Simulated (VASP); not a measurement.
# Neighbours in CuI, shell by shell

CuI, cubic, space group F4̄3m (No. 216); a = 5.861 Å. Cell and atoms were relaxed with LDA in VASP.

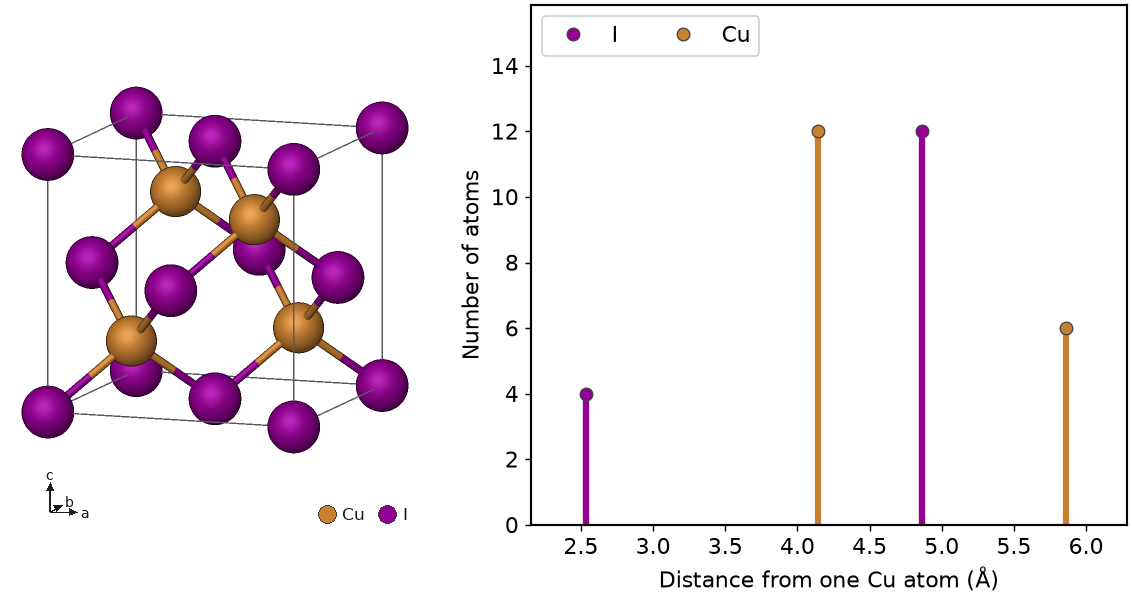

Counting outward from one Cu, the atoms come in shells: 4 I at 2.54 Å, 12 Cu at 4.14 Å, 12 I at 4.86 Å and 6 Cu at 5.86 Å. A pair distribution function has its peaks at these distances, each broadened by the atoms' motion. The nearest other Cu atoms lie 4.14 Å away, 1.63 times as far as the first shell.

| distance (Å) | element | atoms |
| --- | --- | --- |
| 2.538 | I | 4 |
| 4.145 | Cu | 12 |
| 4.860 | I | 12 |
| 5.861 | Cu | 6 |

The run (VASP, cell relaxation, LDA, CuI, 2 atoms, k-mesh 6×6×6, cutoff 450 eV) took 7.8 s on 4 MPI ranks of Intel Xeon Platinum 8375C at 2.90GHz (Ice Lake), shared host.
